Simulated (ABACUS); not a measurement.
Band-structure run, with input and output: ZnO (part 1 of 2)

System: ZnO (P6₃mc, 4 atoms in the cell).
Method: Kohn-Sham DFT of a periodic cell, r2SCAN, SG15 ONCV 1.2 PBE, no spin polarisation (ABACUS 3.10.1).

The structure derives from an entry of the Crystallography Open Database. It belongs to a series of runs on one base structure; here: bands on the converged density.

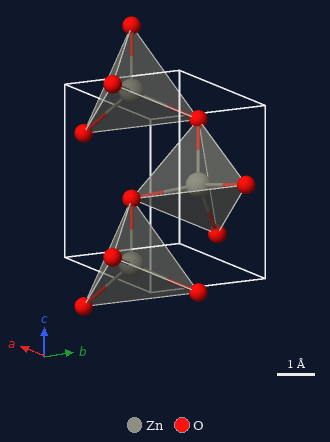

Figure 1. The structure (polyhedral view of the cell of the calculation, seen at an oblique angle; polyhedra are completed across the faces of the cell).

### Summary

- outcome: converged
- space group (tolerance 0.01 Å): P6₃mc (186)
- electrons treated: 52
- Fermi energy of the self-consistent step: 10.294 eV
- gap on the band path: 1.27 eV
- hardware: 4 threads of AMD EPYC (Zen 3), 16 GiB of memory available, shared host

### The input
```
INPUT_PARAMETERS
suffix              ZnO
calculation         nscf
basis_type          pw
pseudo_dir          ./
symmetry            -1
dft_functional      MGGA_X_R2SCAN+MGGA_C_R2SCAN
ecutwfc             97.0
pseudo_rcut         10
nspin               1
nbands              38
ks_solver           dav
smearing_method     fd
smearing_sigma      0.00367493
scf_thr             1e-08
scf_nmax            100
mixing_type         broyden
mixing_beta         0.7
mixing_tau          1
init_chg            file
pw_diag_thr         1e-07
out_band            1
kpar                4
```

### File STRU
```
ATOMIC_SPECIES
Zn 65.3800 Zn_ONCV_PBE-1.2.upf
O 15.9990 O_ONCV_PBE-1.2.upf

LATTICE_CONSTANT
1.8897261246

LATTICE_VECTORS
3.2493080000 0.0000000000 0.0000000000
-1.6246540000 2.8139832727 0.0000000000
0.0000000000 0.0000000000 5.2057090000

ATOMIC_POSITIONS
Direct

Zn
0.0
2
0.6666666667 0.3333333333 0.0000000000 1 1 1
0.3333333333 0.6666666667 0.5000000000 1 1 1

O
0.0
2
0.3333333333 0.6666666667 0.8790100000 1 1 1
0.6666666667 0.3333333333 0.3790100000 1 1 1
```

### File KPT
```
K_POINTS
12
Line
0.00000000 0.00000000 0.00000000 10 // G
0.50000000 0.00000000 0.00000000 10 // M
0.33333333 0.33333333 0.00000000 10 // K
0.00000000 0.00000000 0.00000000 10 // G
0.00000000 0.00000000 0.50000000 10 // A
0.50000000 0.00000000 0.50000000 10 // L
0.33333333 0.33333333 0.50000000 10 // H
0.00000000 0.00000000 0.50000000 1 // A
0.50000000 0.00000000 0.50000000 10 // L
0.50000000 0.00000000 0.00000000 1 // M
0.33333333 0.33333333 0.00000000 10 // K
0.33333333 0.33333333 0.50000000 1 // H
```

Run as:
```bash
OMP_NUM_THREADS=1 mpirun -np 4 abacus > log
```

### Output
```
ABACUS v3.10.1

               Atomic-orbital Based Ab-initio Computation at UStc

 ------------------------------------------------------------------------------------

 READING GENERAL INFORMATION
                           global_out_dir = OUT.ZnO/
                           global_in_card = INPUT
                               pseudo_dir = ./
                              orbital_dir =
                                    DSIZE = 4
                                    GSIZE = 1

 READING UNITCELL INFORMATION
                                    ntype = 2
                  lattice constant (Bohr) = 1.88973
              lattice constant (Angstrom) = 1

 READING ATOM TYPE 1
                               atom label = Zn
                      L=0, number of zeta = 1
                      L=1, number of zeta = 1
                      L=2, number of zeta = 1
             number of atom for this type = 2

 READING ATOM TYPE 2
                               atom label = O
                      L=0, number of zeta = 1
                      L=1, number of zeta = 1
                      L=2, number of zeta = 1
             number of atom for this type = 2

                        TOTAL ATOM NUMBER = 4
DIRECT COORDINATES
    atom                   x                   y                   z     mag                  vx                  vy                  vz
taud_Zn1            0.6666666667        0.3333333333        0.0000000000  0.0000        0.0000000000        0.0000000000        0.0000000000
taud_Zn2            0.3333333333        0.6666666667        0.5000000000  0.0000        0.0000000000        0.0000000000        0.0000000000
taud_O1            0.3333333333        0.6666666667        0.8790100000  0.0000        0.0000000000        0.0000000000        0.0000000000
taud_O2            0.6666666667        0.3333333333        0.3790100000  0.0000        0.0000000000        0.0000000000        0.0000000000

                          Volume (Bohr^3) = 321.21
                             Volume (A^3) = 47.5983

 Lattice vectors: (Cartesian coordinate: in unit of a_0)
             +3.24931                  +0                  +0
             -1.62465            +2.81398                  +0
                   +0                  +0            +5.20571
 Reciprocal vectors: (Cartesian coordinate: in unit of 2 pi/a_0)
            +0.307758           +0.177684                  -0
                   -0           +0.355368                  -0
                   +0                  -0           +0.192097
 The esolver type has been set to : ksdft_pw

                PAO radial cut off (Bohr) = 10

 Read in pseudopotential file is Zn_ONCV_PBE-1.2.upf
                     pseudopotential type = NC
          exchange-correlation functional = PBE
                 nonlocal core correction = 0
                        valence electrons = 20
                                     lmax = 2
                           number of zeta = 0
                     number of projectors = 6
                           L of projector = 0
                           L of projector = 0
                           L of projector = 1
                           L of projector = 1
                           L of projector = 2
                           L of projector = 2
 XC functional updated to : MGGA_X_R2SCAN+MGGA_C_R2SCAN
          exchange-correlation functional = MGGA_X_R2SCAN+MGGA_C_R2SCAN
                PAO radial cut off (Bohr) = 10

 Read in pseudopotential file is O_ONCV_PBE-1.2.upf
                     pseudopotential type = NC
          exchange-correlation functional = PBE
                 nonlocal core correction = 0
                        valence electrons = 6
                                     lmax = 1
                           number of zeta = 0
                     number of projectors = 4
                           L of projector = 0
                           L of projector = 0
                           L of projector = 1
                           L of projector = 1
 XC functional updated to : MGGA_X_R2SCAN+MGGA_C_R2SCAN
          exchange-correlation functional = MGGA_X_R2SCAN+MGGA_C_R2SCAN
     initial pseudo atomic orbital number = 0

 SETUP THE ELECTRONS NUMBER
            electron number of element Zn = 20
      total electron number of element Zn = 40
             electron number of element O = 6
       total electron number of element O = 12
            AUTOSET number of electrons:  = 52
                           occupied bands = 26
                                   NBANDS = 38
                                   NLOCAL = 36

%%%%%%%%%%%%%%%%%%%%%%%%%%%%%%%%%%%%%%%%%%%%%%%%%%%%%%%%%%%%%%%%%%%%%%%%%%%%%%%%%%%%%%%%%%%%%%%%%%%%%%%%%%
 Warning: the number of valence electrons in pseudopotential > 12 for Zn: [Ar] 3d10 4s2
 Pseudopotentials with additional electrons can yield (more) accurate outcomes, but may be less efficient.
 If you're confident that your chosen pseudopotential is appropriate, you can safely ignore this warning.
%%%%%%%%%%%%%%%%%%%%%%%%%%%%%%%%%%%%%%%%%%%%%%%%%%%%%%%%%%%%%%%%%%%%%%%%%%%%%%%%%%%%%%%%%%%%%%%%%%%%%%%%%%

 SETUP THE PLANE WAVE BASIS
 energy cutoff for charge/potential (unit:Ry) = 388
            fft grid for charge/potential = [ 40, 40, 64 ]
                        fft grid division = [ 1, 1, 1 ]
        big fft grid for charge/potential = [ 40, 40, 64 ]
                                     nbxx = 102400
                                     nrxx = 102400

 SETUP PLANE WAVES FOR CHARGE/POTENTIAL
                    number of plane waves = 41563
                         number of sticks = 1015

 PARALLEL PW FOR CHARGE/POTENTIAL
     PROC   COLUMNS(POT)             PW
        1           1015          41563
 --------------- sum -------------------
        1           1015          41563
                            number of |g| = 1936
                                  max |g| = 35.0699
                                  min |g| = 0

----------- Double Check Mixing Parameters Begin ------------
mixing_type: broyden
mixing_beta: 0.7
mixing_gg0: 1
mixing_gg0_min: 0.1
mixing_ndim: 8
----------- Double Check Mixing Parameters End ------------

 SETUP K-POINTS
                                    nspin = 1
                                   nkstot = 93
K-POINTS DIRECT COORDINATES
 KPOINTS    DIRECT_X    DIRECT_Y    DIRECT_Z  WEIGHT
       1  0.00000000  0.00000000  0.00000000  1.0000
       2  0.05000000  0.00000000  0.00000000  1.0000
       3  0.10000000  0.00000000  0.00000000  1.0000
       4  0.15000000  0.00000000  0.00000000  1.0000
       5  0.20000000  0.00000000  0.00000000  1.0000
       6  0.25000000  0.00000000  0.00000000  1.0000
       7  0.30000000  0.00000000  0.00000000  1.0000
       8  0.35000000  0.00000000  0.00000000  1.0000
       9  0.40000000  0.00000000  0.00000000  1.0000
      10  0.45000000  0.00000000  0.00000000  1.0000
      11  0.50000000  0.00000000  0.00000000  1.0000
      12  0.48333333  0.03333333  0.00000000  1.0000
      13  0.46666667  0.06666667  0.00000000  1.0000
      14  0.45000000  0.10000000  0.00000000  1.0000
      15  0.43333333  0.13333333  0.00000000  1.0000
      16  0.41666666  0.16666666  0.00000000  1.0000
      17  0.40000000  0.20000000  0.00000000  1.0000
      18  0.38333333  0.23333333  0.00000000  1.0000
      19  0.36666666  0.26666666  0.00000000  1.0000
      20  0.35000000  0.30000000  0.00000000  1.0000
      21  0.33333333  0.33333333  0.00000000  1.0000
      22  0.30000000  0.30000000  0.00000000  1.0000
      23  0.26666666  0.26666666  0.00000000  1.0000
      24  0.23333333  0.23333333  0.00000000  1.0000
      25  0.20000000  0.20000000  0.00000000  1.0000
      26  0.16666666  0.16666666  0.00000000  1.0000
      27  0.13333333  0.13333333  0.00000000  1.0000
      28  0.10000000  0.10000000  0.00000000  1.0000
      29  0.06666667  0.06666667  0.00000000  1.0000
      30  0.03333333  0.03333333  0.00000000  1.0000
[... 63 further k points ...]

           k-point number in this process = 24
       minimum distributed K point number = 23

[... K-POINTS CARTESIAN COORDINATES: 24 rows ...]

[... K-POINTS DIRECT COORDINATES: 24 rows ...]

 SETUP PLANE WAVES FOR WAVE FUNCTIONS
     energy cutoff for wavefunc (unit:Ry) = 97
              fft grid for wave functions = [ 40, 40, 64 ]
                    number of plane waves = 6375
                         number of sticks = 295

 PARALLEL PW FOR WAVE FUNCTIONS
     PROC   COLUMNS(POT)             PW
        1            295           6375
 --------------- sum -------------------
        1            295           6375

 SETUP NONLOCAL PSEUDOPOTENTIALS IN PLANE WAVE BASIS
 Zn non-local projectors:
 projector 1 L=0
 projector 2 L=0
 projector 3 L=1
 projector 4 L=1
 projector 5 L=2
 projector 6 L=2
 O non-local projectors:
 projector 1 L=0
 projector 2 L=0
 projector 3 L=1
 projector 4 L=1
      TOTAL NUMBER OF NONLOCAL PROJECTORS = 52

 Init Non-Local PseudoPotential table :
 Init Non-Local-Pseudopotential done.

                                     npwx = 5206

 -------------------------------------------
 NONSELF-CONSISTENT
 -------------------------------------------
                                 init_chg = file
 try to read charge from file
 Read in the charge density: OUT.ZnO//ZnO-CHARGE-DENSITY.restart
 try to read kinetic energy density from file
 Read in the kinetic energy density: OUT.ZnO//ZnO-TAU-DENSITY.restart

 PW ALGORITHM --------------- ION=   1  ELEC=   1--------------------------------

 k(1/93) Iter steps (avg)=21 threshold=1e-07

 k(2/93) Iter steps (avg)=17 threshold=1e-07

 k(3/93) Iter steps (avg)=17 threshold=1e-07
 k(4/93) Iter steps (avg)=16 threshold=1e-07
 k(5/93) Iter steps (avg)=16 threshold=1e-07
 k(6/93) Iter steps (avg)=14 threshold=1e-07
 k(7/93) Iter steps (avg)=13 threshold=1e-07
 k(8/93) Iter steps (avg)=13 threshold=1e-07

 k(9/93) Iter steps (avg)=13 threshold=1e-07
 k(10/93) Iter steps (avg)=16 threshold=1e-07

 k(11/93) Iter steps (avg)=15 threshold=1e-07
 k(12/93) Iter steps (avg)=15 threshold=1e-07
 k(13/93) Iter steps (avg)=15 threshold=1e-07
 k(14/93) Iter steps (avg)=14 threshold=1e-07
 k(15/93) Iter steps (avg)=14 threshold=1e-07
 k(16/93) Iter steps (avg)=14 threshold=1e-07
 k(17/93) Iter steps (avg)=16 threshold=1e-07
 k(18/93) Iter steps (avg)=20 threshold=1e-07
 k(19/93) Iter steps (avg)=21 threshold=1e-07
 k(20/93) Iter steps (avg)=20 threshold=1e-07
 k(21/93) Iter steps (avg)=18 threshold=1e-07
 k(22/93) Iter steps (avg)=19 threshold=1e-07
 k(23/93) Iter steps (avg)=19 threshold=1e-07
 k(24/93) Iter steps (avg)=20 threshold=1e-07
[... levels at 24 k points of this process ...]

 Density error is 0.00000000000
                          Error Threshold = 1.00000000000e-07
----------------------------------------------------------
     Energy           Rydberg                 eV
```
